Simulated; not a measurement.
# SnO2 (Cassiterite): G0W0 against the exchange fraction of its start, part 2 of 2

Aim: G0W0 for SnO2 (Cassiterite) as the exact-exchange fraction of the start is raised.

G0W0 on a series of starts, plane waves, PAW. Known limits of the many-body steps: not at the basis limit; no spin-orbit coupling; coarse k mesh.

So far. Step 6 (Start PBE with 35 % exact exchange): Against the run with 4×4×4 mesh, 298 empty bands, screening to 150 eV on PBE with 30 % exact exchange, the gap moves by +0.19 eV, while the start moved by +0.53 eV.

In doubt: masses and optical values from hybrid runs of this build are listed as unsure, which bears on the screening that GW takes from such a start.

## (7) Start PBE with 40 % exact exchange

This step: G0W0 on PBE (exact-exchange fraction 0.4), plane waves, PAW.

Contents of input.yaml:

```yaml
crystal:
  lattice:
    - [4.738, 0.0, 0.0]
    - [0.0, 4.738, 0.0]
    - [0.0, 0.0, 3.1865]
  atoms:
    - { symbol: Sn, position: [0.0, 0.0, 0.0] }
    - { symbol: Sn, position: [0.5, 0.5, 0.5] }
    - { symbol: O, position: [0.3071, 0.3071, 0.0] }
    - { symbol: O, position: [0.1929, 0.8071, 0.5] }
    - { symbol: O, position: [0.6929, 0.6929, 0.0] }
    - { symbol: O, position: [0.8071, 0.1929, 0.5] }
kpoints:
  mp_grid: { grid: [4, 4, 4] }
hamiltonian:
  xc: { exchange: pbe, correlation: pbe, exx: { coeff: 0.4 } }
scf:
  occupations: { method: fixed }
gw:
  n_empty_bands: 298
  ecut_chi: 150.0
  qp_bands: [v2, c2]
  qp_kpoints: band_edges
  screening: { model: contour_deformation }
```

On the command line:

```
> dft run input.yaml --threads 2 --pin off --max-ram 92160MiB --backend cuda --events-out ev --progress --plain --runs-dir out --devices 1 --max-vram 13GiB  # rebuilt from the run's record
```

Numbers of over 12 decimals in the logs are rounded to 6 here.

The log of the run:

```text
GPUs: using 1 of 1 available (devices: 1).
[...]
GPU FFT provider: cuFFT
GPU libraries: cuBLAS 13.8.2, cuFFT 12.4.0, cuSOLVER 12.3.4
Crystal: 6 atoms, lattice volume = 71.533 Å³
Basis set: ecut = 420 eV, 1411 PW (Γ)
Bands: 32, of which v1, the nominal top of the filled ones, is band 26 counted from 1 (25 counted from 0)
Symmetry: 16 space group operations
[...]
k-points: 18 of 64
[...]
2    27     17.7067   -13.8326    -4.1978   -18.1699  0.8542    17.8463    17.8462  root
     2    28     17.7067   -13.8326    -4.1978   -18.1699  0.8542    17.8463    17.8462  root
[...]
17    25      5.7554   -26.6280     4.1838   -23.2837  0.8198     6.5905     6.5949  root
    17    26      5.7554   -26.6280     4.1838   -23.2837  0.8198     6.5905     6.5949  root
    17    27     16.0955   -12.2575    -3.9732   -16.2693  0.8700    16.1341    16.1341  root
    17    28     16.0955   -12.2575    -3.9732   -16.2693  0.8700    16.1341    16.1341  root
[key lines of the parts left out:]
Free energy (F): -14328.563753 eV
Fermi energy:    6.712156 eV
```

It took 52 s on 1 × NVIDIA H100 80GB HBM3 (shared by 6 runs) with 2 threads of AMD EPYC 7R13 (Zen 3), shared host; peak memory 1.8 GiB; 62 s of CPU time.

This step gave:

- bands summed: 324
- RPA ε∞ on this mesh (eigenvalues): 2.821, 2.821, 3.111
- plane waves in the screening matrix: 315
- G0W0 gap on the mesh: 4.467 eV
- k of the valence top: 0, 0, 0
- k of the conduction bottom: 0, 0, 0
- starting gap on the mesh: 5.352 eV
- least direct G0W0 gap on the computed points: 4.467 eV

Against the run with 4×4×4 mesh, 298 empty bands, screening to 150 eV on PBE with 35 % exact exchange, the gap moves by +0.18 eV, while the start moved by +0.54 eV.

## (8) Start Hartree-Fock

This step: G0W0 on Hartree-Fock, plane waves, PAW.

Changes to input.yaml since step 7:

```diff
@@ -15,3 +15,3 @@
 hamiltonian:
-  xc: { exchange: pbe, correlation: pbe, exx: { coeff: 0.4 } }
+  xc: hf
 scf:
```

The log of the run:

```text
GPUs: using 1 of 1 available (devices: 1).
[...]
GPU FFT provider: cuFFT
GPU libraries: cuBLAS 13.8.2, cuFFT 12.4.0, cuSOLVER 12.3.4
Crystal: 6 atoms, lattice volume = 71.533 Å³
Basis set: ecut = 420 eV, 1411 PW (Γ)
Bands: 32, of which v1, the nominal top of the filled ones, is band 26 counted from 1 (25 counted from 0)
Symmetry: 16 space group operations
[...]
k-points: 18 of 64
[...]
2    27     22.3051   -12.6451    -3.4463   -12.6503  0.9058    18.8842    18.8640  root
     2    28     22.3051   -12.6451    -3.4463   -12.6503  0.9058    18.8842    18.8640  root
[...]
17    25      2.8193   -26.4894     3.0367   -26.4809  0.8829     5.8250     5.8476  root
    17    26      2.8193   -26.4894     3.0367   -26.4809  0.8829     5.8250     5.8476  root
    17    27     20.3926   -11.0240    -3.3385   -11.0369  0.9151    17.0835    17.0669  root
    17    28     20.3926   -11.0240    -3.3385   -11.0369  0.9151    17.0835    17.0669  root
[key lines of the parts left out:]
Free energy (F): -14168.240536 eV
Fermi energy:    3.826460 eV
```

Wall time 37 s (1 × NVIDIA H100 80GB HBM3 (shared by 6 runs) with 2 threads); peak memory 1.8 GiB.

This step gave:

| Property | Result |
| --- | --- |
| bands summed | 324 |
| RPA ε∞ on this mesh (eigenvalues) | 2.074, 2.074, 2.223 |
| plane waves in the screening matrix | 315 |
| G0W0 gap on the mesh | 6.162 eV |
| k of the valence top | 0, 0, 0 |
| k of the conduction bottom | 0, 0, 0 |
| starting gap on the mesh | 12.27 eV |
| least direct G0W0 gap on the computed points | 6.162 eV |

Against the run with 4×4×4 mesh, 298 empty bands, screening to 150 eV on PBE with 40 % exact exchange, the gap moves by +1.70 eV, while the start moved by +6.91 eV.

## (9) The series

All with 4×4×4 mesh, 298 empty bands, screening to 150 eV. The hybrids mix exact exchange into PBE; the row at zero is PBE, and that at one is Hartree-Fock, without correlation. Times are wall times on 1 × NVIDIA H100 80GB HBM3 (shared by 6 runs) with 2 threads of AMD EPYC 7R13 (Zen 3), shared host, good to a factor of about two.

```
exact-exchange fraction  starting gap (eV)  G0W0 gap (eV)  shift (eV)  mean RPA ε∞  time
                      0               1.28           2.78       +1.50         4.55  11 s
                   0.05               1.76           3.03       +1.28         4.17  37 s
                   0.15               2.74           3.49       +0.74         3.65  32 s
                    0.3               4.29           4.09       −0.19         3.16  36 s
                   0.35               4.82           4.28       −0.53         3.03  53 s
                    0.4               5.35           4.47       −0.89         2.92  52 s
                      1              12.27           6.16       −6.10         2.12  37 s
```

The parts of the quasiparticle energy at the two band edges (eV; QP = start + Σx + Σc − Vxc):

| run | edge | start | Σx | Σc | Vxc | Z | QP |
| --- | --- | --- | --- | --- | --- | --- | --- |
| PBE | valence top | 9.53 | -27.18 | 5.17 | -21.14 | 0.75 | 8.67 |
| PBE | conduction bottom | 10.81 | -14.43 | -3.51 | -18.58 | 0.82 | 11.45 |
| Hartree-Fock | valence top | 3.75 | -27.19 | 3.18 | -27.18 | 0.88 | 6.92 |
| Hartree-Fock | conduction bottom | 16.09 | -11.69 | -3.05 | -11.72 | 0.92 | 13.08 |

For a hybrid start, Vxc holds its share of exact exchange. Where G0W0 reorders the edges (Hartree-Fock), the two states listed lie further apart at the start than the starting gap.

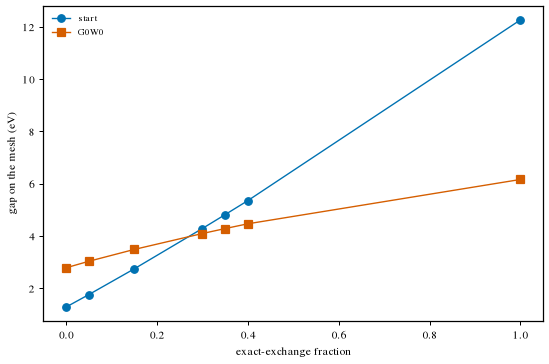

Starting and G0W0 gaps against the exact-exchange fraction.

## (10) What came out

| Quantity | Value |
| --- | --- |
| PBE | start 1.28 eV, G0W0 2.78 eV |
| PBE with 5 % exact exchange | start 1.76 eV, G0W0 3.03 eV |
| PBE with 15 % exact exchange | start 2.74 eV, G0W0 3.49 eV |
| PBE with 30 % exact exchange | start 4.29 eV, G0W0 4.09 eV |
| PBE with 35 % exact exchange | start 4.82 eV, G0W0 4.28 eV |
| PBE with 40 % exact exchange | start 5.35 eV, G0W0 4.47 eV |
| Hartree-Fock | start 12.27 eV, G0W0 6.16 eV |
| known limits | not at the basis limit; no spin-orbit coupling; coarse k mesh |

**Reading.** From 0 to 1 the starting gap changes by +10.98 eV and the G0W0 gap by +3.38 eV, while the mean ε∞ goes from 4.55 to 2.12. The correction changes sign near 0.27, where start and G0W0 agree at about 3.97 eV; one over ε∞ there is 0.31. Against experiment, by G0W0@PBE: the gap of 2.78 eV lies −0.82 eV from the measured 3.6 eV (kind not stated, quoted 2022). The fundamental gap at the top of the series is 6.16 eV. These are gaps on a coarse mesh. The calculation has static nuclei and no excitons; a measured gap holds zero-point and thermal motion, which mostly lowers it. Against the values above the computed gap that would widen the miss. Too strong a screening could explain it: the start's gap is only 1.28 eV, the mesh is coarse, and one shot does not repair that. Bands and cutoff are finite, so the gap is not at the basis limit. The miss can reach some tenths of an eV and take either sign; the mesh is an error of its own. The 4×4×4 mesh is coarse for this cell (its supercell is 13 Å along the shortest edge). The RPA ε∞ on it, from the PBE start, is 4.46 and 4.73; such meshes misread the long-range screening, most where the gap is narrow. The program warns that the mesh is coarse for exact exchange, which bears on the hybrid start's gap. The many-body steps are scalar-relativistic: spin-orbit coupling is not in them.

[Paths, hosts, dates, memory and timing lines, banners, echoed tables and standing remarks are left out of the program output.]

[Logs are printed without paths, hosts, clocks, repeated set-up lines and the standing remarks that a program may print on its own settings, such as how far it seeks lower states.]

[Runs of the session that timed out or met a known fault of the program may be left out.]

[Cells called generated may have been cut or substituted from an entry of the Crystallography Open Database or the Materials Project.]

[Hosts, paths, dates, database ids (printed as entryN), source tags and the programs' standing remarks are cut or masked in the printed files.]
